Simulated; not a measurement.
**Run report: SiO$_{2}$, field-gradient calculation**

The run: field-gradient calculation of SiO$_{2}$ (I-42d, 6 atoms in the cell). Method and program: DFT LDA, scalar-relativistic, plane waves, PAW, no spin polarisation.

The structure derives from an entry of the Crystallography Open Database. It belongs to a series of runs on one base structure; here: field gradients and polarisation. Figures and captions count atoms from 1; the log counts them from 0 in places.

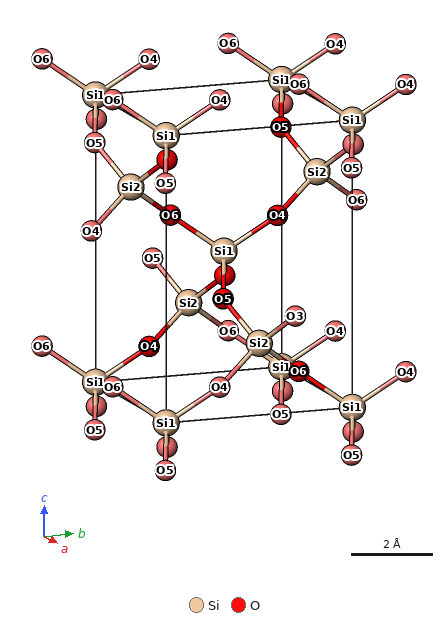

**Figure 1.** The input geometry (ball-and-stick view of the cell 2 times as large as that of the calculation, set on its symmetry axes, seen slightly off an axis; neighbours outside the cell are drawn fainter; atoms are numbered from 1 in the order of the input). An atom can appear more than once, as a periodic image. Near neighbours in the periodic cell (some may lie outside the picture): Si has 4 O at 1.61 Å; O has 2 Si at 1.61 Å.

### Input file
```yaml
crystal:
  lattice:
    - [-2.4632701762, 2.4632701762, 3.6420760746]
    - [2.4632701762, -2.4632701762, 3.6420760746]
    - [2.4632701762, 2.4632701762, -3.6420760746]
  atoms:
    - { symbol: Si, position: [0.0, 0.0, 0.0] }
    - { symbol: Si, position: [0.75, 0.25, 0.5] }
    - { symbol: O, position: [0.9741962338, 0.625, 0.8491962338] }
    - { symbol: O, position: [0.375, 0.2241962338, 0.3491962338] }
    - { symbol: O, position: [0.7758037662, 0.125, 0.1508037662] }
    - { symbol: O, position: [0.875, 0.0258037662, 0.6508037662] }
basis:
  ecutwfc: 420
kpoints:
  mp_grid: { grid: [8, 8, 8] }
hamiltonian:
  xc: lda
scf:
  occupations: { method: fixed }
output:
  forces: true
  stress: true
  eigenvalues: true
  efg: {}
  polarization: {}
checkpoint:
  read: start.run
  write: ck
  compress: false
  write_wavefunctions: false
  write_every: 100000
```

Launch command:
```bash
dft run input.yaml --threads 2 --pin off --max-ram 6144MiB --backend cpu --events-out ev --progress --plain --runs-dir out
```

### The program's output
```
Engine: dft, x86_64-unknown-linux-gnu
Pseudopotentials: kind: paw
Pseudopotential: Si, paw, valence charge 4, recommended cutoff 420 eV (normal), Si.paw
Pseudopotential: O, paw, valence charge 6, recommended cutoff 420 eV (normal), O.paw
Functional definition: SPW92
  exchange = slater_x
  correlation = pw_c
Crystal: 6 atoms, lattice volume = 88.396 Å³
Basis set: ecut = 420 eV, 1737 PW (Γ)
Bands: 22, of which v1, the nominal top of the filled ones, is band 16 counted from 1 (15 counted from 0)
Symmetry: 8 space group operations
Space group: I-42d (ITA 122), of the structure as read, at distance tolerance 4.5e-5 Å
k-points: 59 of 512 (time reversal used)
Non-local potential: Si, projectors of the file, l = 0: 2, l = 1: 2, l = 2: 2
Non-local potential: O, projectors of the file, l = 0: 2, l = 1: 2, l = 2: 1
PAW form: soft (Blöchl's): semilocal exchange-correlation on the pseudo side does not see the compensation charge
PAW frozen core: Si, regenerated for the run's functional, and the local potential with it (the file was generated under x = pbe(κ = 0.804, μ = 0.2195149727645171), c = pbe(β = 0.06672455060314922))
PAW frozen core: O, regenerated for the run's functional, and the local potential with it (the file was generated under x = pbe(κ = 0.804, μ = 0.2195149727645171), c = pbe(β = 0.06672455060314922))
PAW one-centre angular grid: Si, 110 points (default); XC on 64 Gauss nodes
PAW one-centre angular grid: O, 110 points (default); XC on 64 Gauss nodes
Initial density: read from a saved state, or passed on in memory by an earlier SCF of this step, an earlier step, the calling program or the single point that the run made first
Initial wavefunctions: pseudopotential atomic-orbital guess
Functional: x = slater, c = lda
iter 1 solved again at ethr=4.67e-8 eV; its pass at ethr=3.10e-3 eV (dr2=1.49e-5 eV) is discarded
SCF iter   1: F=—  HF=-3445.373660 eV  |F-HF|=—  |Δ(HF+E_count)|=         —  Δρ=2.03e-7  dr2=1.54e-11  ethr=4.67e-8  ⟨swp⟩=3.5  Hψ=10321  notcnv=0  defer=236
eigensolver tolerance schedule: the retry pair's looser diagonalisation over-reported the residual by 972404.33 of it (diagonalisation noise at an unbounded share of the residual, at the tolerance the schedule requests for it); recorded, not acted on — ethr = c·dr2/N_el stays at c = 1.0e-1
preconditioner: auto → none  [insulator: Δε(μ)=5.765 eV  Ē_g=16.476 eV  n_scr=14 (ndim 8)  ℏωp=22.3 eV  f_vac=0.237  ε∞_Penn≈2.8]
SCF iter   2: F=-3445.373660 eV  HF=-3445.373660 eV  |F-HF|=3.64e-12  |Δ(HF+E_count)|=  4.37e-10  Δρ=1.04e-7  dr2=4.67e-12  ethr=1.00e-12  ⟨swp⟩=12.4  Hψ=7952  notcnv=0
SCF 1 converged in 2 iterations: F = -3445.373660 eV  dr2 = 4.67e-12
  greatest PAW one-centre occupation: 0.858 electrons in one spin orbital (limit 2), on the O atom at site 4 (counted from 0), in its partial waves of l = 0
NSCF: frozen V_eff on 62 k-points
SCF converged after 2 iterations
Free energy (F): -3445.373660 eV
Harris-Foulkes:  -3445.373660 eV  (|F-HF|=3.64e-12)
Internal energy: -3445.373660 eV  (E = F + TS)
E sigma→0 (E₀):  -3445.373660 eV
Fermi energy:    0.555896 eV
--- Per-component energies (eV) ---
  E_band       = -194.698043
  E_kinetic    = 801.536934
  E_local      = -2330.666219  (includes V_loc(G=0)·N_el)
  E_nonlocal   = 251.305461
  E_hartree    = 856.082666
  E_xc         = -401.534847
  E_vxc        = -469.878117  (∫ρ·V_xc dr)
  E_paw        = -1566.243919  (= ΣΔE_a)
  E_vpaw       = -159.172030  (= ΣTr[D̂ρ^β])
  E_aug_tail   = 0.010662  (compensation charges beyond the density's cutoff)
  E_ewald      = -1056.420745
  E_core_change = 0.556347  (= ΣΔE_core)
  E_smearing   = -0.000000  (= −TS)
  E_closure    = 0.000000  (closes the sum)
  Σ components = -3445.373660   (vs F -3445.373660, Δ=0.00e0)
--- Forces (eV/Å), atoms counted from 1 ---
  atom   1  Si     0.00000000    -0.00000000     0.00000000
  atom   2  Si     0.00000000     0.00000000     0.00000000
  atom   3  O     -0.00000000    -0.00058061    -0.00000000
  atom   4  O     -0.00058061     0.00000000    -0.00000000
  atom   5  O     -0.00000000     0.00058061     0.00000000
  atom   6  O      0.00058061    -0.00000000    -0.00000000
  max |Σ_I F_I| component: 3.47e-17 eV/Å
--- Stress (GPa, compression-positive) ---
        0.000676       0.000000       0.000000
        0.000000       0.000676       0.000000
       -0.000000       0.000000      -0.003947
  P = ⅓ Tr σ = -0.0009 GPa (-0.009 kbar)
--- PAW observables at the nuclei: V_zz in 10²¹ V/m², potentials from the cell's mean, atoms counted from 1 ---
  atom   1  Si V_zz =    -0.052186   η = 0.0000   by run symmetry: allowed
            electrostatic potential = -1353.782411 V   contact ρ = none
  atom   2  Si V_zz =    -0.052186   η = 0.0000   by run symmetry: allowed
            electrostatic potential = -1353.782411 V   contact ρ = none
  atom   3  O  V_zz =    +8.816037   η = 0.1683   by run symmetry: allowed
            electrostatic potential = -617.342329 V   contact ρ = none
  atom   4  O  V_zz =    +8.816037   η = 0.1683   by run symmetry: allowed
            electrostatic potential = -617.342329 V   contact ρ = none
  atom   5  O  V_zz =    +8.816037   η = 0.1683   by run symmetry: allowed
            electrostatic potential = -617.342329 V   contact ρ = none
  atom   6  O  V_zz =    +8.816037   η = 0.1683   by run symmetry: allowed
            electrostatic potential = -617.342329 V   contact ρ = none
--- Band table (eV; the first three rows and the last of 59) ---
  k-point 0: bands = ["-18.4495", "-16.2646", "-16.2646", "-16.1995", "-8.6912", "-5.0131", "-5.0131", "-4.7328", "-2.0319", "-1.5876", "-1.0586", "-1.0586", "-0.9996", "-0.1531", "0.5559", "0.5559", "6.3205", "9.1910", "11.1509", "11.1509", "11.2560", "12.2840"]
  k-point 1: bands = ["-18.3832", "-16.3762", "-16.2692", "-16.2085", "-8.5257", "-5.1514", "-4.9317", "-4.6434", "-2.0768", "-1.5317", "-1.2507", "-1.0688", "-1.0591", "-0.1235", "0.5087", "0.5116", "6.6563", "9.3976", "10.6176", "10.9872", "11.7899", "12.0177"]
  k-point 2: bands = ["-18.1896", "-16.6731", "-16.2793", "-16.2325", "-8.0712", "-5.4976", "-4.7165", "-4.4752", "-2.1951", "-1.6351", "-1.4189", "-1.2472", "-1.0384", "-0.0975", "0.3879", "0.4065", "7.5227", "9.8796", "10.2715", "10.6687", "11.7978", "12.0411"]
  k-point 58: bands = ["-17.4898", "-17.4898", "-16.3030", "-16.3030", "-6.5125", "-6.5125", "-4.4077", "-4.4077", "-1.9962", "-1.9962", "-1.5639", "-1.5639", "-0.9419", "-0.9419", "0.2450", "0.2450", "9.2973", "9.2973", "10.6097", "10.6097", "12.1907", "12.1907"]
--- Formal polarisation (Berry phase): one branch of a lattice of values; only differences between neighbouring runs are physical ---
  axis  mesh            electronic          ionic      p = total  spread (rad)  least overlap  resolved gap  δp at fixed H ≤   (phases in cycles; p mod 2; gap in eV; gap and δp judge the states as solved, not the mesh's step, its correction or the SCF's stop)
  b1    8×8×8           0.00000000    21.00000000    21.00000000      0.011735         0.9832        5.7646           1.5e-6
  b2    8×8×8          -0.00000000     7.00000000     7.00000000      0.011735         0.9832        5.7646           1.5e-6
  b3    8×8×8           0.00000000    14.00000000    14.00000000      0.000000         0.9807        5.7646           1.6e-6
  quantum along a1:   0.11402885 e/Å² =   182.694366 µC/cm²
  quantum along a2:   0.11402885 e/Å² =   182.694366 µC/cm²
  quantum along a3:   0.11402885 e/Å² =   182.694366 µC/cm²
  P = ( -0.00000000,   0.78025575,   0.57682483) e/Å² = (   -0.000000,  1250.107533,   924.175265) µC/cm²  (mod the quanta)
```

### Summary

| quantity | value |
| --- | --- |
| outcome | converged |
| space group (tolerance 0.01 Å) | I-42d (122) |
| electrons treated | 32 |
| free energy | −3445.3737 eV |
| Fermi energy | 0.556 eV |
| gap on the k-point mesh | 5.76 eV |
| pressure | 0.00 GPa |
| field gradient V_zz (10²¹ V/m²) | Si −0.0522, Si −0.0522, O 8.82, O 8.82, O 8.82, O 8.82 |
| largest force (length of the vector) | 0.001 eV/Å |
| hardware | 2 threads of Intel Xeon (Sapphire Rapids), 32 GiB of memory available, shared host |
| wall time | 15 s (CPU time 28 s) |
| peak memory | 0.63 GiB |
